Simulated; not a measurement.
## ZnSe: geometry relaxation

System: ZnSe (F-43m, 2 atoms in the cell).
Method: DFT PBE, scalar-relativistic, plane waves, PAW, no spin polarisation.

The structure derives from an entry of the Crystallography Open Database. It belongs to a series of runs on one base structure; here: relaxed again at 25 GPa on a finer mesh.

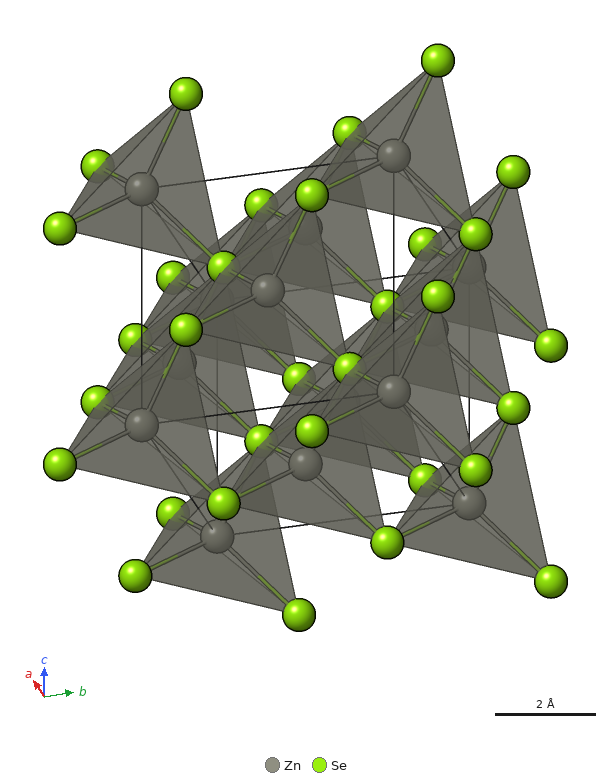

**Figure 1.** The starting structure (polyhedral view of the cell 4 times as large as that of the calculation, set on its symmetry axes, seen at an oblique angle; polyhedra are completed across the faces of the cell).

**Input**
```yaml
crystal:
  lattice:
    - [0.0, 2.637086688, 2.637086688]
    - [2.637086688, 0.0, 2.637086688]
    - [2.637086688, 2.637086688, 0.0]
  atoms:
    - { symbol: Zn, position: [0.0, 0.0, 0.0] }
    - { symbol: Se, position: [0.75, 0.75, 0.75] }
basis:
  ecutwfc: 420
kpoints:
  mp_grid: { grid: [10, 10, 10] }
hamiltonian:
  xc: pbe
scf:
  occupations: { method: fixed }
output:
  forces: true
  stress: true
  eigenvalues: true
relax:
  adjacent_minimum: "off"
  f_tol: 0.001
  max_steps: 60
  cell: { stress_tol: 0.02, p_target: 25.0 }
```

Hardware: 1 thread of Intel Xeon (Sapphire Rapids), 192 GiB of memory available, shared host.

Command:
```bash
dft run input.yaml --threads 1 --pin off --max-ram 3072MiB --backend cpu --events-out ev --progress --plain --runs-dir out
```

**The program's output**
```
Engine: dft, x86_64-unknown-linux-gnu
Pseudopotentials: kind: paw
Pseudopotential: Zn, paw, valence charge 12, recommended cutoff 420 eV (normal), Zn.paw
Pseudopotential: Se, paw, valence charge 16, recommended cutoff 420 eV (normal), Se.paw
Functional definition: PBE
  parameter kappa = 0.804
  parameter beta = 0.06672455060314922
  exchange = pbe_x(kappa = kappa, mu = beta*pi^2/3)
  correlation = pbe_c(beta = beta)
Crystal: 2 atoms, lattice volume = 36.678 Å³
Basis set: ecut = 420 eV, 725 PW (Γ), exchange–correlation on 50×50×50 points (8 copies of the dense FFT grid, shifted against one another)
Bands: 18, of which v1, the nominal top of the filled ones, is band 14 counted from 1 (13 counted from 0)
Symmetry: 24 space group operations
Space group: F-43m (ITA 216), of the structure as read, at distance tolerance 3.3e-5 Å
k-points: 47 of 1000 (time reversal used)
Non-local potential: Zn, projectors of the file, l = 0: 2, l = 1: 2, l = 2: 3, l = 3: 1
Non-local potential: Se, projectors of the file, l = 0: 2, l = 1: 2, l = 2: 3, l = 3: 1
PAW form: soft (Blöchl's): semilocal exchange-correlation on the pseudo side does not see the compensation charge
PAW one-centre angular grid: Zn, 590 points (default); XC on 64 Gauss nodes
PAW one-centre angular grid: Se, 590 points (default); XC on 64 Gauss nodes
Initial density: superposition of atomic densities (neutral atoms: chi_scale 0, normalization atom), corrected by the library's trained network
Initial wavefunctions: pseudopotential atomic-orbital guess
Functional: x = pbe(κ = 0.804, μ = 0.2195149727645171), c = pbe(β = 0.06672455060314922)
SCF iter   1: F=—  HF=-8788.891177 eV  |F-HF|=—  |Δ(HF+E_count)|=         —  Δρ=6.73e-4  dr2=9.30e-5  ethr=1.77e-3  ⟨swp⟩=4.9  Hψ=3901  notcnv=0  defer=83
preconditioner: auto → none  [insulator: Δε(μ)=2.212 eV  Ē_g=13.118 eV  n_scr=14 (ndim 8)  ℏωp=26.0 eV  f_vac=0.054  ε∞_Penn≈4.9]
SCF iter   2: F=—  HF=-8788.891086 eV  |F-HF|=—  |Δ(HF+E_count)|=   9.10e-5  Δρ=2.98e-4  dr2=2.61e-5  ethr=3.32e-7  ⟨swp⟩=2.0  Hψ=1951  notcnv=0  defer=83
SCF iter   3: F=—  HF=-8788.891101 eV  |F-HF|=—  |Δ(HF+E_count)|=   1.54e-5  Δρ=1.37e-4  dr2=5.31e-6  ethr=9.31e-8  ⟨swp⟩=2.0  Hψ=1601  notcnv=0  defer=88
SCF iter   4: F=—  HF=-8788.891103 eV  |F-HF|=—  |Δ(HF+E_count)|=   1.45e-6  Δρ=5.48e-5  dr2=6.14e-7  ethr=1.90e-8  ⟨swp⟩=2.3  Hψ=1334  notcnv=0  defer=88
SCF iter   5: F=—  HF=-8788.891103 eV  |F-HF|=—  |Δ(HF+E_count)|=   3.08e-7  Δρ=3.81e-5  dr2=3.03e-7  ethr=2.19e-9  ⟨swp⟩=2.0  Hψ=1504  notcnv=0  defer=88
SCF iter   6: F=-8788.891103 eV  HF=-8788.891103 eV  |F-HF|=1.71e-8  |Δ(HF+E_count)|=   3.98e-8  Δρ=5.48e-6  dr2=5.24e-9  ethr=3.57e-10  ⟨swp⟩=6.0  Hψ=4248  notcnv=0
SCF 1 converged in 6 iterations: F = -8788.891103 eV  dr2 = 5.24e-9
  greatest PAW one-centre occupation: 1.000 electrons in one spin orbital (limit 2), on the Se atom at site 1 (counted from 0), in its partial waves of l = 2
relax step   1: F+E_penalty+E_count = -8788.89110324 eV  Δ(F+E_penalty+E_count) = +0.000e0 eV  max|allowed force component| = 1.434e-16 eV/Å  Δτ_max = 0.0000 Å  P = +24.994 GPa  Ω = 36.678 Å³  (6 SCF iters, dr2 threshold 1.00e-7 eV, accepted)
Initial density: handed on by an earlier stage of this run
Initial wavefunctions: pseudopotential atomic-orbital guess (no wavefunctions were taken with the density)
iter 1 solved again at ethr=3.07e-8 eV; its pass at ethr=3.10e-3 eV (dr2=8.60e-6 eV) is discarded
SCF iter   1: F=—  HF=-8788.891124 eV  |F-HF|=—  |Δ(HF+E_count)|=         —  Δρ=5.32e-6  dr2=4.96e-9  ethr=3.07e-8  ⟨swp⟩=2.9  Hψ=5963  notcnv=0  defer=83
preconditioner: auto → none  [insulator: Δε(μ)=2.217 eV  Ē_g=13.123 eV  n_scr=14 (ndim 8)  ℏωp=26.0 eV  f_vac=0.053  ε∞_Penn≈4.9]
SCF iter   2: F=—  HF=-8788.891103 eV  |F-HF|=—  |Δ(HF+E_count)|=   2.12e-5  Δρ=4.30e-6  dr2=3.41e-9  ethr=1.77e-11  ⟨swp⟩=2.1  Hψ=1522  notcnv=0  defer=41
SCF iter   3: F=—  HF=-8788.891103 eV  |F-HF|=—  |Δ(HF+E_count)|=   5.38e-9  Δρ=1.76e-6  dr2=7.83e-10  ethr=1.22e-11  ⟨swp⟩=2.0  Hψ=1247  notcnv=0  defer=41
SCF iter   4: F=—  HF=-8788.891103 eV  |F-HF|=—  |Δ(HF+E_count)|=  4.51e-10  Δρ=2.11e-7  dr2=7.44e-12  ethr=2.80e-12  ⟨swp⟩=2.0  Hψ=1260  notcnv=0  defer=41
SCF iter   5: F=-8788.891103 eV  HF=-8788.891103 eV  |F-HF|=3.64e-12  |Δ(HF+E_count)|=  9.09e-12  Δρ=1.22e-7  dr2=2.75e-12  ethr=1.00e-12  ⟨swp⟩=7.4  Hψ=4553  notcnv=0
SCF 2 converged in 5 iterations: F = -8788.891103 eV  dr2 = 2.75e-12
relax step   2: F+E_penalty+E_count = -8788.89110325 eV  Δ(F+E_penalty+E_count) = -2.648e-9 eV  max|allowed force component| = 1.596e-16 eV/Å  Δτ_max = 0.0000 Å  P = +24.994 GPa  Ω = 36.678 Å³  stress off target by 5.58e-3 GPa  SCF on the basis re-selected at this cell (its energy is not comparable with the rows above)  (5 SCF iters)
```

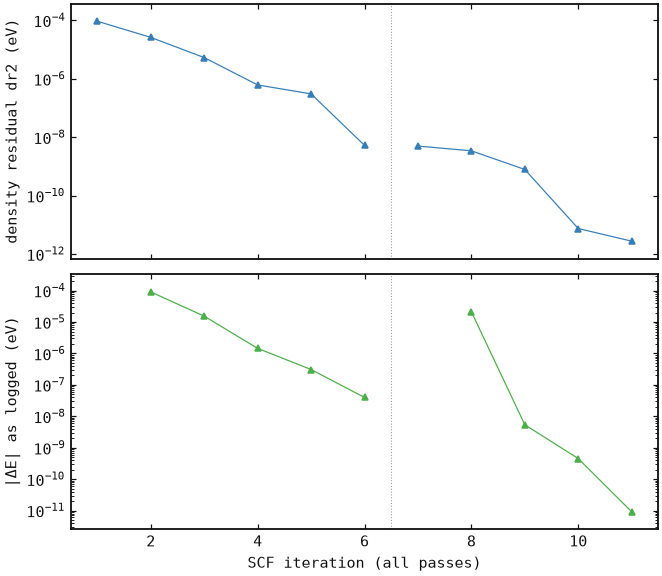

**Figure 2.** Convergence of the self-consistent field: density residual dr2 and size of the energy change against the SCF iteration. The dotted lines part the SCF passes of the relaxation: geometry steps, rejected trials and re-solves on a re-selected basis. The passes take 6 and 5 iterations.

```
basis re-selected at this cell: Δ(F+E_penalty+E_count) = -2.648e-9 eV, ΔP = -0.000 GPa vs the last step (what re-selecting the basis moved, of the pressure what is left beyond the Pulay correction that the steps carried, after the strain that the cell walked since its last selection, with what the two solves' SCF thresholds leave and, on support functions, any second-order correction that the steps lacked; it is no measure of the basis error at this ecutwfc). This SCF's stress stands 5.58e-3 GPa from its target on what of the cell is left free (relax.cell.stress_tol is 2.00e-2 GPa) and its largest allowed force component is 1.60e-16 eV/Å (relax.f_tol is 1.00e-3 eV/Å): within both
SCF converged after 5 iterations
Free energy (F): -8788.891103 eV
Harris-Foulkes:  -8788.891103 eV  (|F-HF|=3.64e-12)
Internal energy: -8788.891103 eV  (E = F + TS)
E sigma→0 (E₀):  -8788.891103 eV
Fermi energy:    10.131476 eV
--- Per-component energies (eV) ---
  E_band       = -309.361468
  E_kinetic    = 256.371921
  E_local      = -4057.783852  (includes V_loc(G=0)·N_el)
  E_nonlocal   = 16.003170
  E_hartree    = 1901.515073
  E_xc         = -245.106412
  E_vxc        = -155.091182  (∫ρ·V_xc dr)
  E_paw        = -3735.978638  (= ΣΔE_a)
  E_vpaw       = -171.890776  (= ΣTr[D̂ρ^β])
  E_aug_tail   = -0.000962  (compensation charges beyond the density's cutoff)
  E_ewald      = -2923.911402
  E_smearing   = -0.000000  (= −TS)
  E_closure    = 0.000000  (closes the sum)
  Σ components = -8788.891103   (vs F -8788.891103, Δ=0.00e0)
--- Forces (eV/Å), atoms counted from 1 ---
  atom   1  Zn    -0.00000000     0.00000000    -0.00000000
  atom   2  Se     0.00000000     0.00000000     0.00000000
  max |Σ_I F_I| component: 1.99e-16 eV/Å
--- Stress (GPa, compression-positive) ---
       24.994418      -0.000000      -0.000000
       -0.000000      24.994418       0.000000
       -0.000000       0.000000      24.994418
  P = ⅓ Tr σ = 24.9944 GPa (249.944 kbar)
--- Band table (eV; the first three rows and the last of 47) ---
  k-point 0: bands = ["-37.2905", "-37.2905", "-37.2905", "-37.2808", "-37.2808", "-4.7849", "2.5562", "2.5562", "2.5562", "3.1567", "3.1567", "10.1315", "10.1315", "10.1315", "12.3486", "15.7865", "15.7865", "15.7865"]
  k-point 1: bands = ["-37.2905", "-37.2905", "-37.2905", "-37.2808", "-37.2808", "-4.6898", "2.5483", "2.5726", "2.5726", "3.1545", "3.1545", "9.0605", "9.9809", "9.9809", "13.0548", "15.8487", "16.0166", "16.0166"]
  k-point 2: bands = ["-37.2905", "-37.2903", "-37.2903", "-37.2808", "-37.2808", "-4.4243", "2.5443", "2.6130", "2.6130", "3.1528", "3.1528", "7.3261", "9.6315", "9.6315", "13.4487", "16.4497", "16.4497", "16.6644"]
  k-point 46: bands = ["-37.2905", "-37.2900", "-37.2895", "-37.2809", "-37.2805", "-3.1373", "2.6267", "2.9047", "3.0149", "3.1427", "3.6448", "4.2976", "6.3502", "6.4388", "14.9820", "15.9208", "18.2159", "18.5692"]
--- Relaxed structure (1 steps of the walk, 1 accepted, 1 SCFs on fresh bases) ---
  F+E_penalty+E_count = -8788.89110325 eV   max|allowed force component| = 1.596e-16 eV/Å   (the final SCF, on the basis selected at the relaxed cell)
  cell:  # Å, volume = 36.6778 Å³
    - [0.0, 2.637086688, 2.637086688]
    - [2.637086688, 0.0, 2.637086688]
    - [2.637086688, 2.637086688, 0.0]
  atoms:
    - { symbol: Zn, position: [0.0, 0.0, 0.0] }
    - { symbol: Se, position: [0.75, 0.75, 0.75] }
```

**Trajectory as extended XYZ (Å, eV, eV/Å), 2 frames, from step=1 to step=2**
```
2
Lattice="0.0000 2.6371 2.6371 2.6371 0.0000 2.6371 2.6371 2.6371 0.0000" Properties=species:S:1:pos:R:3:forces:R:3 step=1 energy=-8788.89110 pressure_GPa=24.99
Zn    0.0000    0.0000    0.0000    0.0000   0.0000   0.0000
Se    3.9556    3.9556    3.9556    0.0000   0.0000   0.0000
2
Lattice="0.0000 2.6371 2.6371 2.6371 0.0000 2.6371 2.6371 2.6371 0.0000" Properties=species:S:1:pos:R:3:forces:R:3 step=2 energy=-8788.89110 pressure_GPa=24.99
Zn    0.0000    0.0000    0.0000    0.0000   0.0000   0.0000
Se    3.9556    3.9556    3.9556    0.0000   0.0000   0.0000
```

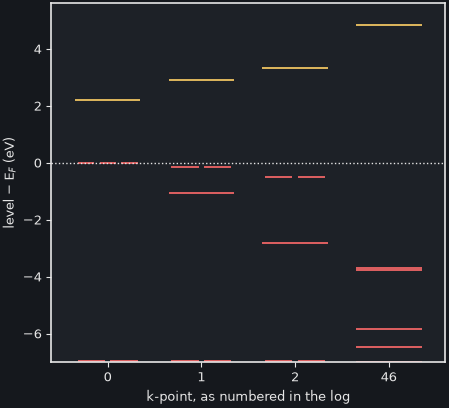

**Figure 3.** Kohn–Sham levels near the Fermi level (dotted) at the few k-points that the log prints; levels within 0.02 eV of each other stand side by side. Among these points the highest filled and lowest empty levels are 2.22 eV apart, which is the gap on the mesh.

**Key numbers**

- outcome: converged
- space group (tolerance 0.01 Å): F-43m (216)
- electrons treated: 28
- free energy: −8788.8911 eV
- Fermi energy: 10.131 eV
- gap on the k-point mesh: 2.22 eV
- pressure: 24.99 GPa
- final volume: 36.68 Å³
- largest force (length of the vector) at the end: under 0.001 eV/Å
- final cell: a = 3.729 Å, b = 3.729 Å, c = 3.729 Å, α = 60.00°, β = 60.00°, γ = 60.00°
- wall time: 5 s
- peak memory: 0.38 GiB

**Remarks**

The cell was relaxed to the target pressure of the input; what is minimised is then the enthalpy E + pV.
